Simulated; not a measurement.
# Run report: GaAsH6O2, nudged elastic band

GaAsH6O2, computed with RKS PBE0-D4/def2-SVP.

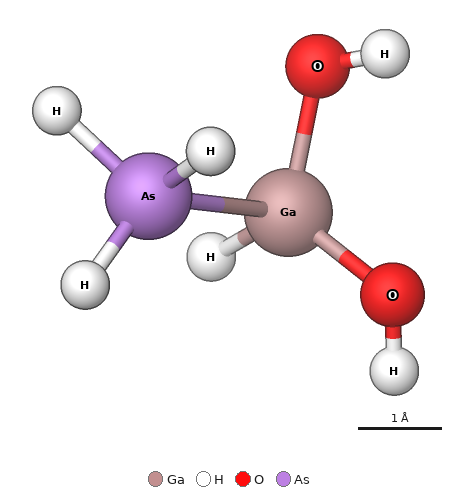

Fig. 1: The input geometry (ball-and-stick view, seen at a tilt). Sticks mark near contacts.

## The input
```yaml
crystal:
  periodic: [false, false, false]
  atoms:
    - {symbol: Ga, position_ang: [-0.099578, 1.260492, 0.174043]}
    - {symbol: H, position_ang: [-1.468187, 1.955219, -0.080255]}
    - {symbol: O, position_ang: [1.304507, 1.337395, -0.961531]}
    - {symbol: O, position_ang: [0.437461, 0.848590, 1.845581]}
    - {symbol: H, position_ang: [-1.095415, -2.135162, -1.510913]}
    - {symbol: As, position_ang: [-0.644347, -1.414787, -0.258595]}
    - {symbol: H, position_ang: [1.124204, 1.811626, -1.774529]}
    - {symbol: H, position_ang: [1.391302, 0.750039, 1.891717]}
    - {symbol: H, position_ang: [-1.540907, -2.165802, 0.697083]}
    - {symbol: H, position_ang: [0.590959, -2.247609, -0.022601]}
basis:
  gaussian: {orbitals: def2-SVP}
hamiltonian: {xc: pbe0, dispersion: d4}
neb:
  images: 5
  climbing: true
  max_iterations: 40
  initial_path: idpp
  final_atoms:
    - {symbol: Ga, position_ang: [0.478526, 0.102097, 0.161323]}
    - {symbol: H, position_ang: [-2.307478, 1.310896, -0.124565]}
    - {symbol: O, position_ang: [1.618549, 1.110038, -0.780601]}
    - {symbol: O, position_ang: [-0.123940, 0.938505, 1.617412]}
    - {symbol: H, position_ang: [-2.540186, 1.184878, -0.824291]}
    - {symbol: As, position_ang: [-0.329592, -2.086480, -0.399821]}
    - {symbol: H, position_ang: [1.976156, 0.691900, -1.565817]}
    - {symbol: H, position_ang: [0.258464, 1.814365, 1.717765]}
    - {symbol: H, position_ang: [-0.095307, -2.545044, 1.032222]}
    - {symbol: H, position_ang: [1.064807, -2.521157, -0.833626]}
```

Command:
```bash
dft run in.yaml --threads 8 --pin off --events-out ev --progress --plain --max-ram 19148MiB
```

## What the program printed
```
Functional definition: PBE0
  name "PBE0"
  cite "Adamo & Barone, J. Chem. Phys. 110, 6158 (1999) doi:10.1063/1.478522"
  cite "Perdew, Burke & Ernzerhof, Phys. Rev. Lett. 77, 3865 (1996) doi:10.1103/PhysRevLett.77.3865"
  parent pbe
  parameter a = 0.25
  parameter kappa = 0.804
  parameter beta = 0.06672455060314922
  exchange = (1 - a)*pbe_x(kappa = kappa, mu = beta*pi^2/3) + a*exact_x
  correlation = pbe_c(beta = beta)
1282 factors; integrals over basis functions are off by at most 2.7e-4 eV
mean field evaluation 1: about -117366.9150 eV, gradient 7.3e1 eV
mean field evaluation 2: about -117332.9052 eV, gradient 1.5e2 eV
mean field evaluation 4: about -117376.0425 eV, gradient 4.3e0 eV
mean field evaluation 8: about -117376.0896 eV, gradient 5.0e-1 eV
mean field evaluation 16: about -117376.0901 eV, gradient 1.6e-5 eV
mean field -117376.09010946 eV, -4313.4917511513 hartree, gradient 1.6e-5 eV, S^2 0.000000; 0 other end points of the search recorded, 0 dependent functions left out
the calculation of the forces begins
reference -117376.09013968 eV, -4313.4917522619 hartree; 43, 43 occupied and 79, 79 virtual orbitals, 1282 factors
1279 factors; integrals over basis functions are off by at most 8.2e-4 eV
mean field evaluation 32: about -117376.2228 eV, gradient 8.3e-5 eV
mean field -117376.22283755 eV, -4313.4966288186 hartree, gradient 1.1e-5 eV, S^2 0.000000; 0 other end points of the search recorded, 0 dependent functions left out
[... from here on the field's lines of each further geometry are left out, up to the last ...]
WARN: NEB end point (image 0): max|allowed force component| = 2.156e-1 eV/Å (the criterion of neb.relax_end_points is 1.000e-2). That is over neb.f_tol: it is no minimum, so the barrier can be far off. Relax it first
WARN: NEB end point (image 6): max|allowed force component| = 4.750e-1 eV/Å (the criterion of neb.relax_end_points is 1.000e-2). That is over neb.f_tol: it is no minimum, so the barrier can be far off. Relax it first
NEB iter   1: max|band force component| = 3.087e0 eV/Å  barrier→ = 5.4750 eV  barrier← = 5.5964 eV  Δτ_max = 0.2000 Å  (203 SCF iters)
NEB iter   2: max|band force component| = 3.365e0 eV/Å  barrier→ = 4.2158 eV  barrier← = 4.3372 eV  Δτ_max = 0.2000 Å  (164 SCF iters)
NEB iter   3: max|band force component| = 2.719e0 eV/Å  barrier→ = 3.0830 eV  barrier← = 3.2044 eV  Δτ_max = 0.2000 Å  (154 SCF iters)
NEB iter   4: max|band force component| = 7.346e0 eV/Å  barrier→ = 2.2669 eV  barrier← = 2.3882 eV  Δτ_max = 0.1019 Å  (147 SCF iters)
NEB iter   5: max|band force component| = 3.137e0 eV/Å  barrier→ = 1.9483 eV  barrier← = 2.0697 eV  Δτ_max = 0.2000 Å  (149 SCF iters)
NEB iter   6: max|band force component| = 2.351e0 eV/Å  barrier→ = 1.6681 eV  barrier← = 1.7895 eV  Δτ_max = 0.2000 Å  (147 SCF iters)
NEB iter   7: max|band force component| = 2.037e0 eV/Å  barrier→ = 1.4280 eV  barrier← = 1.5493 eV  Δτ_max = 0.1000 Å  (147 SCF iters)
NEB iter   8: max|band force component| = 5.567e-1 eV/Å  barrier→ = 1.3053 eV  barrier← = 1.4267 eV  Δτ_max = 0.1882 Å  (137 SCF iters)
NEB iter   9: max|band force component| = 5.440e-1 eV/Å  barrier→ = 0.8966 eV  barrier← = 1.0180 eV  Δτ_max = 0.1869 Å  (139 SCF iters)
NEB iter  10: max|band force component| = 1.554e0 eV/Å  barrier→ = 0.8441 eV  barrier← = 0.9655 eV  CI = image 4  Δτ_max = 0.2000 Å  (142 SCF iters)
NEB iter  11: max|band force component| = 1.499e0 eV/Å  barrier→ = 0.8242 eV  barrier← = 0.9456 eV  CI = image 4  Δτ_max = 0.1996 Å  (137 SCF iters)
NEB iter  12: max|band force component| = 1.357e0 eV/Å  barrier→ = 1.0684 eV  barrier← = 1.1898 eV  CI = image 4  Δτ_max = 0.1977 Å  (142 SCF iters)
NEB iter  13: max|band force component| = 1.403e0 eV/Å  barrier→ = 1.1871 eV  barrier← = 1.3085 eV  CI = image 4  Δτ_max = 0.1953 Å  (144 SCF iters)
NEB iter  14: max|band force component| = 1.534e0 eV/Å  barrier→ = 1.3192 eV  barrier← = 1.4405 eV  CI = image 4  Δτ_max = 0.1923 Å  (147 SCF iters)
NEB iter  15: max|band force component| = 1.476e0 eV/Å  barrier→ = 1.5718 eV  barrier← = 1.6932 eV  CI = image 4  Δτ_max = 0.1981 Å  (144 SCF iters)
NEB iter  16: max|band force component| = 1.112e0 eV/Å  barrier→ = 1.8933 eV  barrier← = 2.0147 eV  CI = image 4  Δτ_max = 0.1991 Å  (146 SCF iters)
NEB iter  17: max|band force component| = 7.418e-1 eV/Å  barrier→ = 1.9370 eV  barrier← = 2.0584 eV  CI = image 4  Δτ_max = 0.2000 Å  (151 SCF iters)
NEB iter  18: max|band force component| = 5.975e-1 eV/Å  barrier→ = 1.8502 eV  barrier← = 1.9716 eV  CI = image 4  Δτ_max = 0.2000 Å  (149 SCF iters)
NEB iter  19: max|band force component| = 3.955e-1 eV/Å  barrier→ = 1.8277 eV  barrier← = 1.9491 eV  CI = image 4  Δτ_max = 0.0950 Å  (146 SCF iters)
NEB iter  20: max|band force component| = 3.139e-1 eV/Å  barrier→ = 1.7959 eV  barrier← = 1.9173 eV  CI = image 4  Δτ_max = 0.0476 Å  (138 SCF iters)
NEB iter  21: max|band force component| = 1.835e-1 eV/Å  barrier→ = 1.7836 eV  barrier← = 1.9050 eV  CI = image 4  Δτ_max = 0.0949 Å  (130 SCF iters)
NEB iter  22: max|band force component| = 8.453e-2 eV/Å  barrier→ = 1.7779 eV  barrier← = 1.8993 eV  CI = image 4  Δτ_max = 0.1848 Å  (133 SCF iters)
NEB iter  23: max|band force component| = 1.502e-1 eV/Å  barrier→ = 1.7754 eV  barrier← = 1.8968 eV  CI = image 4  Δτ_max = 0.0953 Å  (133 SCF iters)
NEB iter  24: max|band force component| = 1.243e-1 eV/Å  barrier→ = 1.7720 eV  barrier← = 1.8934 eV  CI = image 4  Δτ_max = 0.0829 Å  (139 SCF iters)
NEB iter  25: max|band force component| = 8.716e-2 eV/Å  barrier→ = 1.7702 eV  barrier← = 1.8916 eV  CI = image 4  Δτ_max = 0.0430 Å  (134 SCF iters)
NEB iter  26: max|band force component| = 7.239e-2 eV/Å  barrier→ = 1.7700 eV  barrier← = 1.8914 eV  CI = image 4  Δτ_max = 0.0604 Å  (131 SCF iters)
NEB iter  27: max|band force component| = 8.000e-2 eV/Å  barrier→ = 1.7695 eV  barrier← = 1.8908 eV  CI = image 4  Δτ_max = 0.0302 Å  (131 SCF iters)
NEB iter  28: max|band force component| = 6.802e-2 eV/Å  barrier→ = 1.7691 eV  barrier← = 1.8905 eV  CI = image 4  Δτ_max = 0.0301 Å  (127 SCF iters)
the calculation of the forces begins
reference -117375.03852520 eV, -4313.4531061425 hartree; 43, 43 occupied and 79, 79 virtual orbitals, 1280 factors
these checks for a lower state are left out or cut short: stability, starts, cluster_reference, orbital_swaps, neighbouring_geometries, increment
1284 factors; integrals over basis functions are off by at most 1.2e-3 eV
mean field -117374.36961829 eV, -4313.4285242668 hartree, gradient 1.1e-6 eV, S^2 0.000000; 0 other end points of the search recorded, 0 dependent functions left out
the calculation of the forces begins
reference -117374.36964839 eV, -4313.4285253730 hartree; 43, 43 occupied and 79, 79 virtual orbitals, 1284 factors
NEB iter  29: max|band force component| = 4.528e-2 eV/Å  barrier→ = 1.7689 eV  barrier← = 1.8902 eV  CI = image 4  CI's point: of a kind that is not told: the force calls were inconclusive, a negative curvature could not be distinguished from the path's own, the only one lies far off the path, or fixed occupations may fill a level only in part  Δτ_max = 0.0000 Å  (1142 SCF iters)
```

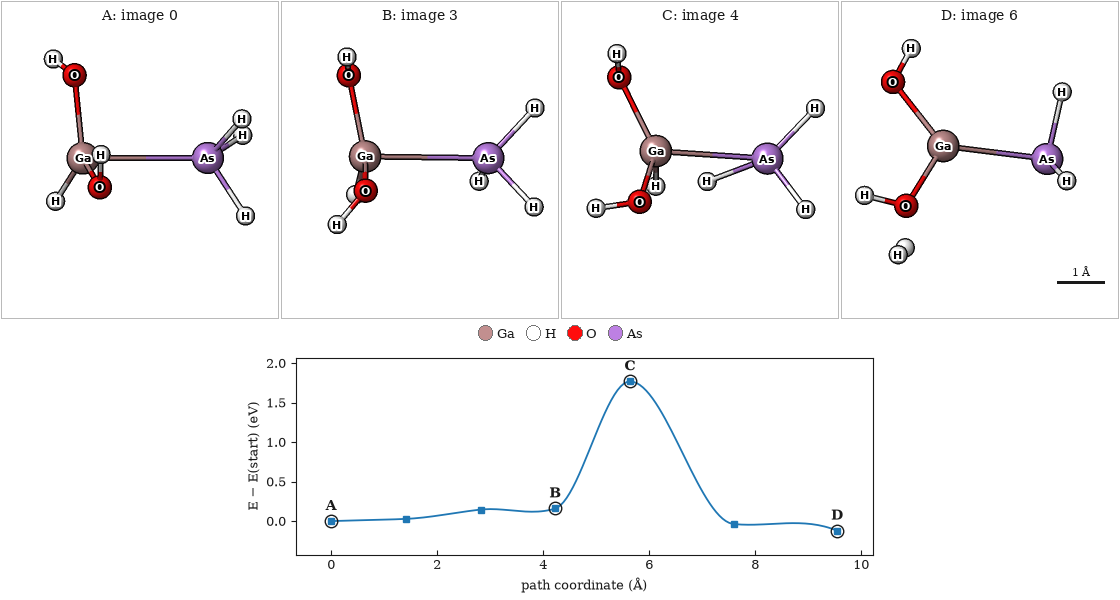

Fig. 2: Images of the last band (counted from 0; ball-and-stick, seen at a tilt) above the energy along the path; the line is a cubic interpolation that uses the forces. The highest image is number 4, 1.769 eV above the start and 1.890 eV above the end (the climbing image); the end lies 0.121 eV below the start. The path is 9.54 Å long. The band converged in 29 iterations. The end points carry forces over 0.1 eV/Å, so they aren't fully relaxed minima and the barriers are approximate.

```
Total energy: -117374.50569210 eV, -4313.4335248873 hartree
Atom 0 at     0.156591     0.699251     0.015940 Å, force     0.002874    -0.004424     0.021617 eV/Å
Atom 1 at    -1.314842     0.624430    -0.943503 Å, force     0.001391     0.000744    -0.007943 eV/Å
Atom 2 at     1.435437     1.299997    -1.093092 Å, force     0.003612     0.007173    -0.024798 eV/Å
Atom 3 at    -0.051941     1.289324     1.701689 Å, force     0.002214     0.007824    -0.017292 eV/Å
Atom 4 at    -1.348017    -0.503073    -0.975643 Å, force    -0.006349     0.001659     0.008508 eV/Å
Atom 5 at    -0.422613    -1.743873    -0.150754 Å, force     0.000118    -0.007525     0.003087 eV/Å
Atom 6 at     2.298347     1.374319    -0.671461 Å, force    -0.002329    -0.007558     0.013113 eV/Å
Atom 7 at    -0.068404     2.251118     1.761485 Å, force    -0.003363    -0.003277     0.008656 eV/Å
Atom 8 at    -1.076761    -2.394150     1.042825 Å, force     0.000546    -0.002373    -0.004149 eV/Å
Atom 9 at     0.392203    -2.897343    -0.687485 Å, force     0.001285     0.007758    -0.000799 eV/Å
Dipole moment:     0.053619    -0.263947     0.078674 e Å
```

## The last band as extended XYZ (Å, eV, eV/Å)
```
10
Properties=species:S:1:pos:R:3:forces:R:3 image=0 energy=-117376.27452
Ga   -0.0996    1.2605    0.1740    0.1632  -0.0172   0.0047
H    -1.4682    1.9552   -0.0803   -0.0508   0.0078   0.0086
O     1.3045    1.3374   -0.9615   -0.0318  -0.0924   0.1967
O     0.4375    0.8486    1.8456   -0.2156   0.0133  -0.0840
H    -1.0954   -2.1352   -1.5109   -0.0145  -0.0328  -0.0515
As   -0.6443   -1.4148   -0.2586   -0.0051   0.1037   0.0258
H     1.1242    1.8116   -1.7745   -0.0290   0.0934  -0.1554
H     1.3913    0.7500    1.8917    0.1642  -0.0222   0.0071
H    -1.5409   -2.1658    0.6971   -0.0293  -0.0265   0.0381
H     0.5910   -2.2476   -0.0226    0.0487  -0.0271   0.0100
10
Properties=species:S:1:pos:R:3:forces:R:3 image=1 energy=-117376.24644
Ga   -0.0756    1.2590    0.0181   -0.0070   0.0053  -0.0021
H    -1.3753    1.8211   -0.6375   -0.0028   0.0035  -0.0023
O     1.5402    1.2447   -0.7817   -0.0026   0.0042   0.0042
O     0.0529    1.1400    1.8065   -0.0107   0.0048   0.0005
H    -1.5957   -2.1448   -1.1311    0.0049  -0.0089  -0.0057
As   -0.5931   -1.4765   -0.2102   -0.0039   0.0012  -0.0017
H     1.5399    1.6054   -1.6732   -0.0006  -0.0005   0.0002
H     0.9680    1.1422    2.1043    0.0237  -0.0180  -0.0052
H    -1.0238   -2.1957    1.0484   -0.0067   0.0052   0.0010
H     0.5625   -2.3954   -0.5436    0.0056   0.0034   0.0110
10
Properties=species:S:1:pos:R:3:forces:R:3 image=2 energy=-117376.12874
Ga    0.1463    1.1041    0.0004    0.0182  -0.0031   0.0266
H    -1.1180    1.7036   -0.7187    0.0437   0.0503  -0.0286
O     1.7539    0.9817   -0.8085   -0.0151  -0.0075   0.0432
O     0.2661    1.0633    1.8014   -0.0108  -0.0082  -0.0016
H    -1.7714   -1.8290   -0.9610   -0.0111  -0.0384  -0.0021
As   -0.5286   -1.5140   -0.1573   -0.0159   0.0129  -0.0001
H     1.8039    1.4618   -1.6388   -0.0217  -0.0005  -0.0752
H    -0.0051    1.8928    2.2067   -0.0144  -0.0367   0.0188
H    -0.9061   -2.3068    1.0719    0.0090   0.0106   0.0099
H     0.3590   -2.5575   -0.7962    0.0182   0.0206   0.0091
10
Properties=species:S:1:pos:R:3:forces:R:3 image=3 energy=-117376.11476
Ga    0.0801    1.0930   -0.0645   -0.0206   0.0904  -0.0306
H    -1.3396    1.2750   -0.7021    0.0092   0.1337   0.0284
O     1.4941    1.2298   -1.1613    0.0225  -0.0233   0.0265
O     0.4170    1.3155    1.6943    0.0612   0.0381  -0.0357
H    -1.6245   -1.4695   -1.0584   -0.0416  -0.2430  -0.0352
As   -0.4149   -1.5976   -0.1610    0.0065   0.0300   0.0120
H     2.3234    1.3017   -0.6776    0.0155  -0.0204  -0.0043
H    -0.1143    2.0181    2.0811   -0.0329  -0.0359   0.0538
H    -1.0738   -2.4147    0.9298   -0.0107   0.0022  -0.0137
H     0.2525   -2.7512   -0.8804   -0.0091   0.0283  -0.0013
10
Properties=species:S:1:pos:R:3:forces:R:3 image=4 energy=-117374.50566
Ga    0.1566    0.6993    0.0159    0.0029  -0.0044   0.0216
H    -1.3148    0.6244   -0.9435    0.0014   0.0007  -0.0079
O     1.4354    1.3000   -1.0931    0.0036   0.0072  -0.0248
O    -0.0519    1.2893    1.7017    0.0022   0.0078  -0.0173
H    -1.3480   -0.5031   -0.9756   -0.0063   0.0017   0.0085
As   -0.4226   -1.7439   -0.1508    0.0001  -0.0075   0.0031
H     2.2983    1.3743   -0.6715   -0.0023  -0.0076   0.0131
H    -0.0684    2.2511    1.7615   -0.0034  -0.0033   0.0087
H    -1.0768   -2.3941    1.0428    0.0005  -0.0024  -0.0041
H     0.3922   -2.8973   -0.6875    0.0013   0.0078  -0.0008
10
Properties=species:S:1:pos:R:3:forces:R:3 image=5 energy=-117376.31107
Ga    0.3368    0.1112    0.2399    0.0164  -0.0415   0.0082
H    -1.5090    1.0792   -1.5865   -0.0149   0.0262  -0.0357
O     1.5611    0.7403   -0.9049   -0.0026  -0.0221   0.0303
O    -0.2221    1.1425    1.5918   -0.0041  -0.0101  -0.0065
H    -1.7888    0.3880   -1.4288   -0.0284   0.0566  -0.0240
As   -0.5834   -2.0778   -0.0592   -0.0086  -0.0166  -0.0018
H     1.9622    1.5841   -0.6747   -0.0191   0.0089  -0.0107
H     0.0787    2.0566    1.5853    0.0098  -0.0124  -0.0019
H    -0.6322   -2.3193    1.4432    0.0283   0.0005   0.0229
H     0.7966   -2.7047   -0.2063    0.0232   0.0107   0.0193
10
Properties=species:S:1:pos:R:3:forces:R:3 image=6 energy=-117376.39590
Ga    0.3750    0.1777    0.3053   -0.0050   0.0162  -0.0141
H    -2.0009    1.0499   -1.3974   -0.0177   0.2234   0.4750
O     1.8400    0.9814   -0.3355   -0.1402   0.0784   0.0895
O    -0.7338    1.3242    1.1047   -0.0491  -0.1814  -0.0309
H    -1.9332    0.7242   -2.0674    0.0435  -0.2190  -0.4422
As   -0.2230   -2.1363    0.0916   -0.0414   0.0334  -0.0437
H     2.4691    0.3972   -0.7625    0.1338  -0.0894  -0.0863
H    -0.3901    2.2215    1.1055    0.0401   0.1588  -0.0012
H    -0.6114   -2.1764    1.5625   -0.0153   0.0018   0.0483
H     1.2082   -2.5633    0.3932    0.0513  -0.0221   0.0056
```

## Key numbers

- outcome: converged
- barrier, forward: 1.769 eV
- barrier, backward: 1.890 eV
- dipole moment (one image of the band): 1.35 D
- hardware: 8 threads of Intel Xeon, 31 GiB of memory available, shared host
- wall time: 2.7 min (CPU time 18 min)
- peak memory: 0.5 GiB
